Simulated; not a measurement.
# PF₅: crystal structure

PF₅, hexagonal, space group P6₃/mmc (No. 194); a = 5.538 Å and c = 6.111 Å. Cell and atoms were relaxed with r²SCAN.

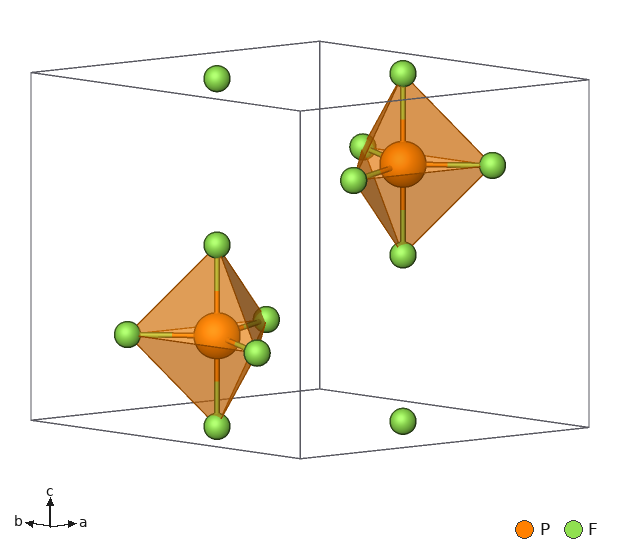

The P atoms sit inside the shaded polyhedra. The frame is the conventional cell. Atoms beyond the cell are drawn where they complete the neighbours of those inside.

Around each P lie five F, at the corners of a trigonal bipyramid, 1.54–1.59 Å away. No two PF₅ trigonal bipyramids have an atom in common. Each F is bound to one P. The bonds drawn end within small groups of atoms, which aren't bound to one another.

The conventional cell holds 2 formula units in 162.3 Å³, which makes a density of 2.58 g/cm³. The run says nothing on whether this crystal structure is the stable one.

Cost of the run (cell relaxation, r2SCAN, PF5, 12 atoms, k-mesh 6×6×5, cutoff 500 eV): 36 s of wall time on 4 threads of Arm Neoverse V1, shared host.
